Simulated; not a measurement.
# Sc6Tl: a trial structure relaxed, part 3 of 4

Where does this trial cell of Sc6Tl go when cell and atoms are let free?

DFT PBE, scalar-relativistic, plane waves, PAW. The steps go on from the part before.

## Step 4: Spin check on a coarse mesh

File input.yaml:

```yaml
crystal:
  lattice:
    - [7.1478677387, 0.0, 0.0]
    - [0.0, 7.1478677387, 0.0]
    - [0.0, 0.0, 7.1478677387]
  atoms:
    - { symbol: Sc, position: [0.2072376894, 0.5, 0.5], spin: 1.0 }
    - { symbol: Sc, position: [0.5, 0.7927623106, 0.5], spin: 1.0 }
    - { symbol: Sc, position: [0.5, 0.2072376894, 0.5], spin: 1.0 }
    - { symbol: Sc, position: [0.7927623106, 0.5, 0.5], spin: 1.0 }
    - { symbol: Sc, position: [0.5, 0.5, 0.2072376894], spin: 1.0 }
    - { symbol: Sc, position: [0.5, 0.5, 0.7927623106], spin: 1.0 }
    - { symbol: Tl, position: [0.0, 0.0, 0.0] }
basis:
  ecutwfc: 420
kpoints:
  mp_grid: { grid: [4, 4, 4] }
hamiltonian:
  xc: pbe
scf:
  occupations: { method: gaussian, width: 0.1 }
  lower_state_search: "off"
output:
  forces: true
  stress: true
  eigenvalues: true
  populations: true
magnetization:
  spin_polarized: true
```

The run is started by

```
> dft run input.yaml --threads 1 --pin off --max-ram 2048MiB --backend cpu --events-out ev --progress --plain --runs-dir out
```

The log of the run (excerpt; [...] marks lines left out):

```text
[...]
SCF converged after 18 iterations
Magnetization: 7.8069 μB (43.4034 up, 35.5966 down)
Absolute magnetization: 7.8148 μB (∫|ρ↑−ρ↓|, with the PAW one-centre terms)
Spin contamination: 0.0326 ħ² per cell (⟨S²⟩ above its minimum at these occupations)
[...]
        0.000000       0.000000       0.906345
  P = ⅓ Tr σ = 0.9063 GPa (9.063 kbar)
--- Band table (eV; the first three rows and the last of 20) ---
[...]
--- Löwdin populations: 7 sites ---
  site symbol       q [e]    m [muB]
     0     Sc     10.8408     1.1157
     1     Sc     10.8408     1.1157
     2     Sc     10.8408     1.1157
     3     Sc     10.8408     1.1157
     4     Sc     10.8408     1.1157
     5     Sc     10.8408     1.1157
     6     Tl     13.2032     0.5511
  spilling = 0.009521 (of n_electrons = 79.000000)
```

Run time: 34 s. Hardware: 1 thread of Intel Xeon Platinum 8488C (Sapphire Rapids), shared host; peak memory 0.89 GiB.

Site by site:

| atom | moment in the atom's sphere (μB) | Löwdin electrons |
| --- | --- | --- |
| Sc1 | 0.70 | 10.84 |
| Sc2 | 0.70 | 10.84 |
| Sc3 | 0.70 | 10.84 |
| Sc4 | 0.70 | 10.84 |
| Sc5 | 0.70 | 10.84 |
| Sc6 | 0.70 | 10.84 |
| Tl7 | 0.29 | 13.20 |

The Löwdin counts miss 0.75 of the 79 electrons, which the atomic orbitals do not span, so they are no charges.

The same cell is solved with trial moments on Sc. The largest site moment that stays is 0.70 μB and the cell's total 7.81 μB. The workflow keeps spin only above 0.25 μB on a site, so spin is kept from here on.

## Step 5: Full relaxation

The end of the coarse run is made exact in the group found at a tolerance of 0.06 Å and reduced to its primitive cell.

File input.yaml:

```yaml
crystal:
  lattice:
    - [7.1478677387, 0.0, 0.0]
    - [0.0, 7.1478677387, 0.0]
    - [0.0, 0.0, 7.1478677387]
  atoms:
    - { symbol: Sc, position: [0.2072376894, 0.5, 0.5], spin: 0.77 }
    - { symbol: Sc, position: [0.5, 0.7927623106, 0.5], spin: 0.77 }
    - { symbol: Sc, position: [0.5, 0.2072376894, 0.5], spin: 0.77 }
    - { symbol: Sc, position: [0.7927623106, 0.5, 0.5], spin: 0.77 }
    - { symbol: Sc, position: [0.5, 0.5, 0.2072376894], spin: 0.77 }
    - { symbol: Sc, position: [0.5, 0.5, 0.7927623106], spin: 0.77 }
    - { symbol: Tl, position: [0.0, 0.0, 0.0], spin: 0.32 }
basis:
  ecutwfc: 420
kpoints:
  mp_grid: { grid: [6, 6, 6] }
hamiltonian:
  xc: pbe
scf:
  occupations: { method: gaussian, width: 0.1 }
output:
  forces: true
  stress: true
  eigenvalues: true
  populations: true
magnetization:
  spin_polarized: true
relax:
  adjacent_minimum: "off"
  f_tol: 0.01
  max_steps: 80
  cell: { stress_tol: 0.05 }
```

The run is started by

```
> dft run input.yaml --threads 1 --pin off --max-ram 2048MiB --backend cpu --events-out ev --progress --plain --runs-dir out
```

The log of the run:

```text
Warning: RAYON_NUM_THREADS=1 ignored (pool sized by the plan → 1); use --threads N
[... 9 set-up lines as earlier in the session ...]
Crystal: 7 atoms, lattice volume = 365.199 Å³
Basis set: ecut = 420 eV, 7123 PW (Γ), exchange–correlation on 96×96×96 points (8 copies of the dense FFT grid, shifted against one another)
Bands: 51, of which v1, the nominal top of the filled ones, is band 40 counted from 1 (39 counted from 0)
[... 1 set-up line as earlier in the session ...]
Space group: Pm-3m (ITA 221), of the structure as read, at distance tolerance 7.1e-5 Å
Magnetic group: BNS 221.92 (UNI 1594), of the structure as read, at distance tolerance 7.1e-5 Å
k-points: 20 of 216
[... 5 set-up lines as earlier in the session ...]
Starting moments: Σ|m| = 4.94 μB on 7 of 7 sites
[... 2 set-up lines as earlier in the session ...]
SCF iter   1: F=—  HF=-24249.518276 eV  |F-HF|=—  |Δ(HF+E_count)|=         —  Δρ=2.34e-2 (↑1.77e-2 ↓2.34e-2)  dr2=2.87e1  dr2_m=2.71e-1  M=3.405 μB ∫|m|=3.418 μB  β_m=0.30  ethr=3.10e-3  ⟨swp⟩=7.9  Hψ=8825  notcnv=0
Mixer restart at iter 1: flushing history
preconditioner: auto → Kerker (q_TF=auto, 2.114 Å⁻¹)  [metal: Δε(μ)=0.007 eV  Ē_g=5.188 eV  σ=0.100 eV  W_gap=0.04  n_scr=56 (ndim 8)  ℏωp=10.8 eV  f_vac=0.088  D(μ)=15.90/eV (n_scr^D=146)]
spin=Collinear: Kerker preconditioning applied to the charge; magnetization (m = ρ↑ − ρ↓) channel mixes plain (no charge-response kernel on spin).
SCF iter   2: F=—  HF=-24249.502582 eV  |F-HF|=—  |Δ(HF+E_count)|=   1.57e-2  Δρ=1.65e-2 (↑1.42e-2 ↓1.65e-2)  dr2=1.81e1  dr2_m=1.36e-1  M=3.633 μB ∫|m|=3.642 μB  β_m=0.65  ethr=3.10e-3  ⟨swp⟩=3.0  Hψ=3252  notcnv=0  defer=102
SCF iter   3: F=—  HF=-24247.295133 eV  |F-HF|=—  |Δ(HF+E_count)|=    2.21e0  Δρ=6.42e-3 (↑3.81e-3 ↓6.42e-3)  dr2=6.95e-1  dr2_m=2.30e-2  M=4.782 μB ∫|m|=4.785 μB  β_m=0.77  ethr=3.10e-3  ⟨swp⟩=4.7  Hψ=5855  notcnv=0  defer=91
SCF iter   4: F=—  HF=-24247.533268 eV  |F-HF|=—  |Δ(HF+E_count)|=   2.38e-1  Δρ=2.92e-3 (↑2.41e-3 ↓2.92e-3)  dr2=1.09e-1  dr2_m=1.70e-2  M=5.417 μB ∫|m|=5.419 μB  β_m=0.87  ethr=8.79e-4  ⟨swp⟩=2.8  Hψ=3205  notcnv=0  defer=67
SCF iter   5: F=—  HF=-24247.653386 eV  |F-HF|=—  |Δ(HF+E_count)|=         —  Δρ=3.03e-3 (↑2.92e-3 ↓3.03e-3)  dr2=3.97e-2  dr2_m=2.73e-2  M=6.795 μB ∫|m|=6.799 μB  β_m=0.87  ethr=1.39e-4  ⟨swp⟩=2.5  Hψ=3498  notcnv=0  defer=68
Mixer restart at iter 5: flushing history
SCF iter   6: F=—  HF=-24247.672056 eV  |F-HF|=—  |Δ(HF+E_count)|=   1.87e-2  Δρ=1.75e-3 (↑1.75e-3 ↓1.68e-3)  dr2=1.85e-2  dr2_m=8.74e-3  M=7.314 μB ∫|m|=7.318 μB  β_m=0.93  ethr=5.02e-5  ⟨swp⟩=1.5  Hψ=2215  notcnv=0  defer=68
SCF iter   7: F=—  HF=-24247.682967 eV  |F-HF|=—  |Δ(HF+E_count)|=   1.09e-2  Δρ=3.54e-4 (↑3.54e-4 ↓2.48e-4)  dr2=4.93e-3  dr2_m=7.74e-5  M=7.855 μB ∫|m|=7.860 μB  β_m=0.97  ethr=2.34e-5  ⟨swp⟩=2.6  Hψ=2799  notcnv=0  defer=67
SCF iter   8: F=—  HF=-24247.683278 eV  |F-HF|=—  |Δ(HF+E_count)|=   3.11e-4  Δρ=1.55e-4 (↑1.13e-4 ↓1.55e-4)  dr2=8.64e-4  dr2_m=2.65e-5  M=7.935 μB ∫|m|=7.941 μB  β_m=0.98  ethr=6.23e-6  ⟨swp⟩=2.6  Hψ=2703  notcnv=0  defer=66
SCF iter   9: F=—  HF=-24247.683598 eV  |F-HF|=—  |Δ(HF+E_count)|=   3.20e-4  Δρ=1.12e-4 (↑1.12e-4 ↓5.90e-5)  dr2=8.35e-5  dr2_m=1.03e-5  M=7.924 μB ∫|m|=7.930 μB  β_m=0.95  ethr=1.09e-6  ⟨swp⟩=2.6  Hψ=2738  notcnv=0  defer=64
SCF iter  10: F=—  HF=-24247.683670 eV  |F-HF|=—  |Δ(HF+E_count)|=   7.16e-5  Δρ=3.96e-5 (↑3.96e-5 ↓2.70e-5)  dr2=1.29e-5  dr2_m=1.74e-6  M=7.914 μB ∫|m|=7.919 μB  β_m=0.98  ethr=1.06e-7  ⟨swp⟩=2.5  Hψ=3646  notcnv=0  defer=57
SCF iter  11: F=—  HF=-24247.683704 eV  |F-HF|=—  |Δ(HF+E_count)|=   3.46e-5  Δρ=1.52e-5 (↑1.52e-5 ↓1.25e-5)  dr2=3.23e-6  dr2_m=3.09e-7  M=7.906 μB ∫|m|=7.912 μB  β_m=0.99  ethr=1.64e-8  ⟨swp⟩=4.0  Hψ=4199  notcnv=0  defer=57
SCF iter  12: F=—  HF=-24247.683712 eV  |F-HF|=—  |Δ(HF+E_count)|=   7.72e-6  Δρ=6.15e-6 (↑6.15e-6 ↓5.41e-6)  dr2=4.57e-7  dr2_m=7.66e-8  M=7.903 μB ∫|m|=7.908 μB  β_m=0.99  ethr=4.09e-9  ⟨swp⟩=3.1  Hψ=3689  notcnv=0  defer=57
SCF iter  13: F=—  HF=-24247.683713 eV  |F-HF|=—  |Δ(HF+E_count)|=   1.34e-6  Δρ=2.91e-6 (↑2.60e-6 ↓2.91e-6)  dr2=1.10e-7  dr2_m=1.38e-8  M=7.904 μB ∫|m|=7.909 μB  β_m=1.00  ethr=5.78e-10  ⟨swp⟩=3.4  Hψ=3888  notcnv=0  defer=57
iter 14 did not close the SCF: its close was put off until two iterations running show no level that it waits for move by more than its bar (scf_convergence_deferred on its scf_iter line)
SCF iter  14: F=-24247.683714 eV  HF=-24247.683714 eV  |F-HF|=1.82e-8  |Δ(HF+E_count)|=   2.33e-7  Δρ=1.28e-6 (↑1.11e-6 ↓1.28e-6)  dr2=2.38e-8  dr2_m=2.82e-9  M=7.904 μB ∫|m|=7.909 μB  β_m=1.00  ethr=1.27e-10  ⟨swp⟩=12.4  Hψ=10278  notcnv=0
iter 15 did not close the SCF: its close was put off until two iterations running show no level that it waits for move by more than its bar (scf_convergence_deferred on its scf_iter line)
SCF iter  15: F=-24247.683714 eV  HF=-24247.683714 eV  |F-HF|=8.66e-10  |Δ(HF+E_count)|=   5.30e-8  Δρ=4.55e-7 (↑3.28e-7 ↓4.55e-7)  dr2=5.29e-9  dr2_m=1.12e-10  M=7.904 μB ∫|m|=7.910 μB  β_m=1.00  ethr=3.01e-11  ⟨swp⟩=1.7  Hψ=6227  notcnv=0
SCF iter  16: F=-24247.683714 eV  HF=-24247.683714 eV  |F-HF|=2.15e-10  |Δ(HF+E_count)|=   3.11e-9  Δρ=1.43e-7 (↑1.43e-7 ↓1.20e-7)  dr2=2.64e-10  dr2_m=1.92e-11  M=7.904 μB ∫|m|=7.910 μB  ethr=6.70e-12  ⟨swp⟩=1.2  Hψ=4750  notcnv=0
SCF 1 converged in 16 iterations: F = -24247.683714 eV  dr2 = 2.64e-10
relax step   1: F+E_penalty+E_count = -24247.68371378 eV  Δ(F+E_penalty+E_count) = +0.000e0 eV  max|allowed force component| = 1.050e-1 eV/Å  Δτ_max = 0.0000 Å  P = +0.875 GPa  Ω = 365.199 Å³  (16 SCF iters, dr2 threshold 1.00e-7 eV, accepted)
[... 16 lines left out ...]
relax step   2: F+E_penalty+E_count = -24247.75179726 eV  Δ(F+E_penalty+E_count) = -6.808e-2 eV  max|allowed force component| = 9.470e-3 eV/Å  Δτ_max = 0.0197 Å  P = +0.619 GPa  Ω = 378.643 Å³  energy of the carried Pulay correction = -1.259e-3 eV  (7 SCF iters, dr2 threshold 7.00e-7 eV, accepted)
[... 14 lines left out ...]
relax step   3: F+E_penalty+E_count = -24247.79620108 eV  Δ(F+E_penalty+E_count) = -4.440e-2 eV  max|allowed force component| = 1.542e-1 eV/Å  Δτ_max = 0.0165 Å  P = -0.184 GPa  Ω = 409.542 Å³  energy of the carried Pulay correction = -3.889e-3 eV  (8 SCF iters, dr2 threshold 7.00e-7 eV, accepted)
[... 16 lines left out ...]
relax step   4: F+E_penalty+E_count = -24247.80083364 eV  Δ(F+E_penalty+E_count) = -4.633e-3 eV  max|allowed force component| = 8.630e-2 eV/Å  Δτ_max = 0.0200 Å  P = +0.051 GPa  Ω = 409.006 Å³  energy of the carried Pulay correction = -3.846e-3 eV  (9 SCF iters, dr2 threshold 7.00e-7 eV, accepted)
[... 14 lines left out ...]
relax step   5: F+E_penalty+E_count = -24247.80304859 eV  Δ(F+E_penalty+E_count) = -2.215e-3 eV  max|allowed force component| = 1.290e-3 eV/Å  Δτ_max = 0.0087 Å  P = -0.005 GPa  Ω = 407.526 Å³  energy of the carried Pulay correction = -3.728e-3 eV  (7 SCF iters, dr2 threshold 4.66e-7 eV, accepted)
[... 15 lines left out ...]
relax step   6: F+E_penalty+E_count = -24247.80622633 eV  Δ(F+E_penalty+E_count) = -3.178e-3 eV  max|allowed force component| = 1.524e-3 eV/Å  Δτ_max = 0.0000 Å  P = -0.011 GPa  Ω = 407.526 Å³  stress off target by 1.06e-2 GPa  SCF on the basis re-selected at this cell (its energy is not comparable with the rows above)  (9 SCF iters)
basis re-selected at this cell: Δ(F+E_penalty+E_count) = -3.178e-3 eV, ΔP = -0.006 GPa vs the last step (what re-selecting the basis moved, of the pressure what is left beyond the Pulay correction that the steps carried, after the strain that the cell walked since its last selection, with what the two solves' SCF thresholds leave and, on support functions, any second-order correction that the steps lacked; it is no measure of the basis error at this ecutwfc). The dense FFT grid was sized anew with the basis: this SCF ran on 50×50×50 points, the steps before it on 48×48×48, so part of this shift can come from that change (see relax.cell in the input reference). This SCF's stress stands 1.06e-2 GPa from its target on what of the cell is left free (relax.cell.stress_tol is 5.00e-2 GPa) and its largest allowed force component is 1.52e-3 eV/Å (relax.f_tol is 1.00e-2 eV/Å): within both
SCF converged after 9 iterations
Magnetization: 8.3536 μB (43.6768 up, 35.3232 down)
Absolute magnetization: 8.3663 μB (∫|ρ↑−ρ↓|, with the PAW one-centre terms)
Spin contamination: 0.0379 ħ² per cell (⟨S²⟩ above its minimum at these occupations)
Per-site moments (μB) at R_I (Å): [(0.7531145064014425, 1.237530455089939), (0.7531145064014412, 1.2375304550899389), (0.7531145064014415, 1.237530455089939), (0.7531145064014421, 1.2375304550899389), (0.7531145064014418, 1.237530455089939), (0.7531145064014415, 1.2375304550899389), (0.3642327085500278, 2.2592714017398445)]
Free energy (F): -24247.806226 eV
Harris-Foulkes:  -24247.806226 eV  (|F-HF|=1.82e-11)
Internal energy: -24247.766881 eV  (E = F + TS)
E sigma→0 (E₀):  -24247.786554 eV
Entropy (-TS):   -0.039345 eV (-5.621 meV/atom)
Fermi energy:    2.504716 eV
--- Per-component energies (eV) ---
  E_band       = -1584.002927
  E_kinetic    = 1885.880673
  E_local      = -10580.557806  (includes V_loc(G=0)·N_el)
  E_nonlocal   = 830.890649
  E_hartree    = 4076.498434
  E_xc         = -844.600077
  E_vxc        = -900.488527  (∫ρ·V_xc dr)
  E_paw        = -15899.491871  (= ΣΔE_a)
  E_vpaw       = -972.725000  (= ΣTr[D̂ρ^β])
  E_aug_tail   = 0.000098  (compensation charges beyond the density's cutoff)
  E_ewald      = -3716.386979
  E_smearing   = -0.039345  (= −TS)
  E_closure    = -0.000000  (closes the sum)
  Σ components = -24247.806226   (vs F -24247.806226, Δ=0.00e0)
--- Forces (eV/Å), atoms counted from 1 ---
  atom   1  Sc     0.00152421     0.00000000    -0.00000000
  atom   2  Sc    -0.00000000    -0.00152421     0.00000000
  atom   3  Sc     0.00000000     0.00152421    -0.00000000
  atom   4  Sc    -0.00152421     0.00000000     0.00000000
  atom   5  Sc    -0.00000000     0.00000000     0.00152421
  atom   6  Sc     0.00000000    -0.00000000    -0.00152421
  atom   7  Tl     0.00000000     0.00000000    -0.00000000
  max |Σ_I F_I| component: 2.39e-18 eV/Å
--- Stress (GPa, compression-positive) ---
       -0.010612      -0.000000       0.000000
       -0.000000      -0.010612      -0.000000
        0.000000      -0.000000      -0.010612
  P = ⅓ Tr σ = -0.0106 GPa (-0.106 kbar)
--- Band table (eV; the first three rows and the last of 40) ---
  k-point 0 ↑: bands = ["-47.7366", "-47.6689", "-47.6689", "-47.6689", "-47.6566", "-47.6566", "-26.5565", "-26.5020", "-26.5020", "-26.5020", "-26.4820", "-26.4820", "-26.4820", "-26.3664", "-26.3664", "-26.3664", "-26.2534", "-26.2534", "-26.2534", "-26.1822", "-26.1822", "-26.1001", "-26.1001", "-26.1001", "-9.8520", "-9.8520", "-9.8515", "-9.8515", "-9.8515", "-3.8325", "-1.3877", "1.1374", "1.1374", "1.1374", "1.2159", "1.4816", "1.4816", "1.9483", "1.9483", "1.9483", "2.0752", "2.2024", "2.2024", "2.2024", "2.7539", "2.7539", "3.0852", "3.0852", "3.0852", "3.3290", "3.3290"]
[... 3 lines left out ...]
--- Relaxed structure (5 steps of the walk, 5 accepted, 1 SCFs on fresh bases) ---
  F+E_penalty+E_count = -24247.80622633 eV   max|allowed force component| = 1.524e-3 eV/Å   (the final SCF, on the basis selected at the relaxed cell)
  cell:  # Å, volume = 407.5256 Å³
    - [7.413983663315175, 1.303011977999489e-33, 2.8888949165808538e-34]
    - [1.303011977999489e-33, 7.413983663315175, 0.0]
    - [1.0592614694129797e-33, 0.0, 7.413983663315175]
  atoms:
    - { symbol: Sc, position: [0.21386873158104983, 0.5, 0.5] }
    - { symbol: Sc, position: [0.5, 0.7861312684189501, 0.5] }
    - { symbol: Sc, position: [0.5, 0.21386873158104983, 0.5] }
    - { symbol: Sc, position: [0.7861312684189501, 0.5, 0.5] }
    - { symbol: Sc, position: [0.5, 0.5, 0.21386873158104983] }
    - { symbol: Sc, position: [0.5, 0.5, 0.7861312684189501] }
    - { symbol: Tl, position: [-6.934029796984667e-20, -6.703953260901301e-35, -3.467014898492369e-20] }
--- Löwdin populations: 7 sites ---
  site symbol       q [e]    m [muB]
     0     Sc     10.8440     1.1741
     1     Sc     10.8440     1.1741
     2     Sc     10.8440     1.1741
     3     Sc     10.8440     1.1741
     4     Sc     10.8440     1.1741
     5     Sc     10.8440     1.1741
     6     Tl     13.1116     0.6759
  spilling = 0.010432 (of n_electrons = 79.000000)
```

Run time: 4.9 min. Hardware: 1 thread of Intel Xeon Platinum 8488C (Sapphire Rapids), shared host; peak memory 1.1 GiB.

Step by step:

| step | E - E(step 1) (eV/cell) | largest force component (eV/Å) | pressure (GPa) | volume (Å³) |
| --- | --- | --- | --- | --- |
| 1 | 0.0000 | 0.1050 | 0.88 | 365.20 |
| 2 | -0.0681 | 0.0095 | 0.62 | 378.64 |
| 3 | -0.1125 | 0.1542 | -0.18 | 409.54 |
| 4 | -0.1171 | 0.0863 | 0.05 | 409.01 |
| 5 | -0.1193 | 0.0013 | 0.00 | 407.53 |
| 6 | -0.1225 | 0.0015 | -0.01 | 407.53 |

Step 1 is the start. Step 6 repeats the geometry before it on a plane-wave basis chosen anew for that cell, so its energy need not be comparable with the rows above.

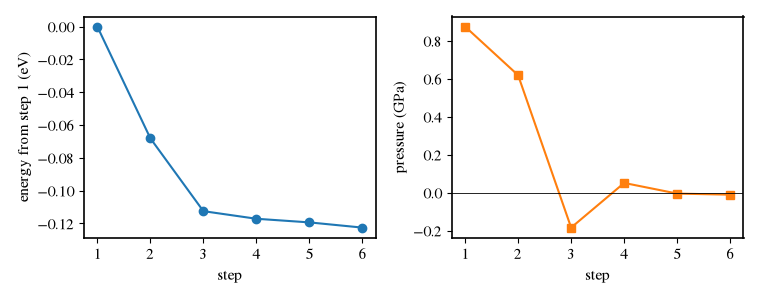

Energy and pressure along the relaxation.

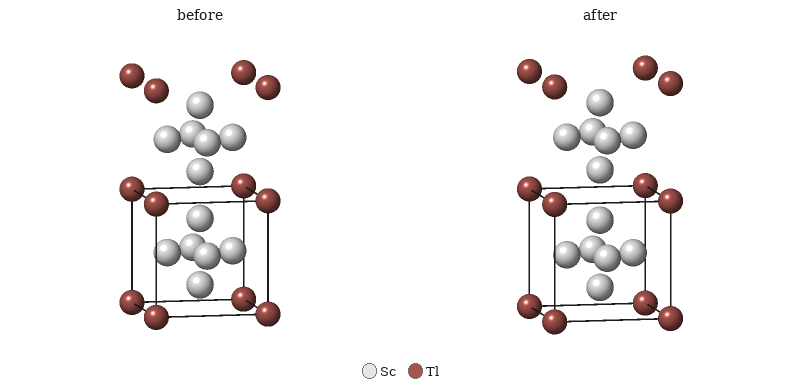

The structure before (left) and after (right) the relaxation, drawn at the same scale.

|  | before | after | change |
| --- | --- | --- | --- |
| a (Å) | 7.148 | 7.414 | +3.7 % |
| b (Å) | 7.148 | 7.414 | +3.7 % |
| c (Å) | 7.148 | 7.414 | +3.7 % |
| volume (Å³/atom) | 52.17 | 58.22 | +11.6 % |
| shortest distance (Å) | 2.959 | 3.000 | +1.4 % |
| space group (0.01 Å) | Pm-3m | Pm-3m | same |

The run keeps the 48 symmetry operations of the start, so it could not have lowered the symmetry.

Site by site:

| atom | moment in the atom's sphere (μB) | Löwdin electrons |
| --- | --- | --- |
| Sc1 | 0.75 | 10.84 |
| Sc2 | 0.75 | 10.84 |
| Sc3 | 0.75 | 10.84 |
| Sc4 | 0.75 | 10.84 |
| Sc5 | 0.75 | 10.84 |
| Sc6 | 0.75 | 10.84 |
| Tl7 | 0.36 | 13.11 |

The Löwdin counts miss 0.82 of the 79 electrons, which the atomic orbitals do not span, so they are no charges.

[end of part 3 of 4]
